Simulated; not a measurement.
# Neighbours in Cu₂SnHgS₄, shell by shell

Cu₂SnHgS₄ (space group I4̄2m, No. 121), a = 5.532 Å and c = 10.888 Å. The picture shows the structure after relaxing cell and atoms with PBEsol.

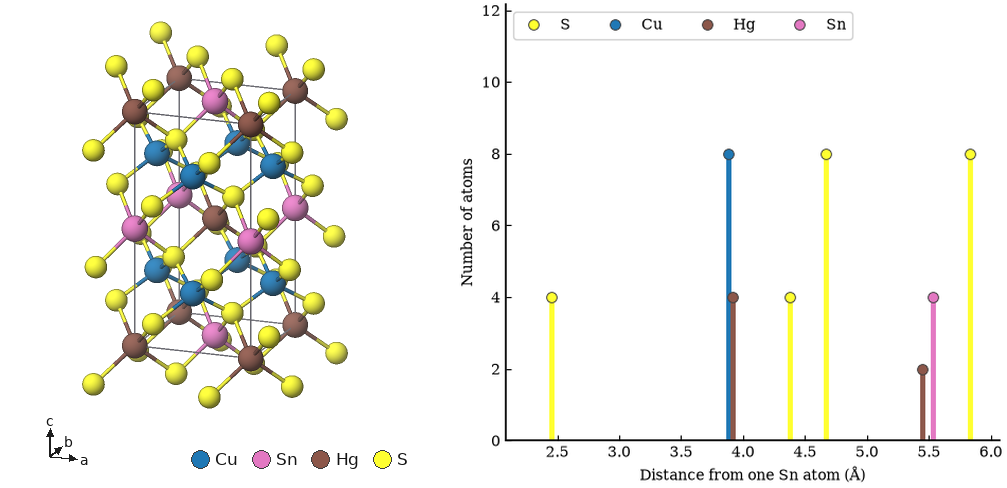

Counting outward from one Sn, the atoms come in shells: 4 S at 2.45 Å, 8 Cu at 3.88 Å, 4 Hg at 3.91 Å and 4 S at 4.38 Å. These are the distances at which a pair distribution function of the crystal peaks. The nearest other Sn atoms lie 5.53 Å away, 2.26 times as far as the first shell.

| distance (Å) | element | atoms |
| --- | --- | --- |
| 2.452 | S | 4 |
| 3.881 | Cu | 8 |
| 3.912 | Hg | 4 |
| 4.380 | S | 4 |
| 4.668 | S | 8 |
| 5.444 | Hg | 2 |
| 5.532 | Sn | 4 |
| 5.832 | S | 8 |

Cost of the run (cell relaxation, PBEsol, Cu2SnHgS4, 8 atoms, k-mesh 5×5×5, cutoff 420 eV): 23 s of wall time on 4 threads of Arm Neoverse V1, shared host.
